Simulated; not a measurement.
# Spin-resolved density of states of VClO bilayer

VClO bilayer, with a = 3.298 Å and b = 3.748 Å in the plane. Calculated with the PBEsol+U functional (a plane-wave cutoff of 420 eV and 8 × 8 × 1 k-points). An effective U acts on V d (3.25 eV). Moments: V 1.5 μB, all in one direction. Other orders can lie lower. The curves are smoothed (Gaussian, σ = 0.13 eV).

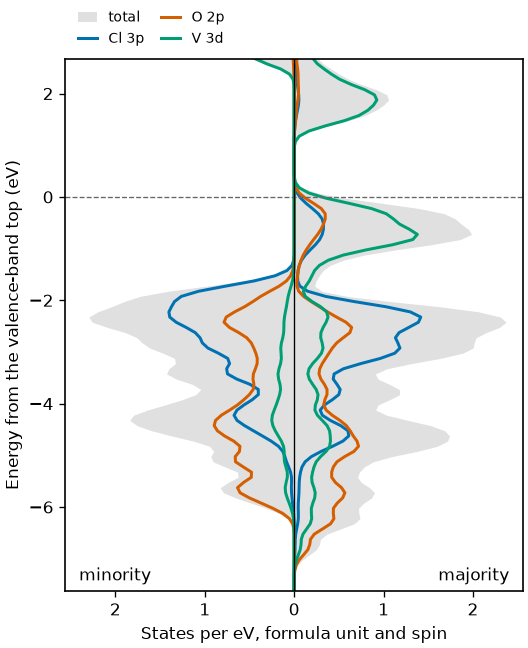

Filled majority states outnumber filled minority ones by 2.00 per formula unit: that is the net spin moment in μB. The gap is 1.4 eV wide, both spins counted.

Cost of the run (SCF, states at listed k-points and DOS, PBEsol+U, spin-polarised, VClO, 12 atoms, k-mesh 8×8×1, cutoff 420 eV): 4.4 min of wall time on 4 threads of Arm Neoverse V1, shared host.
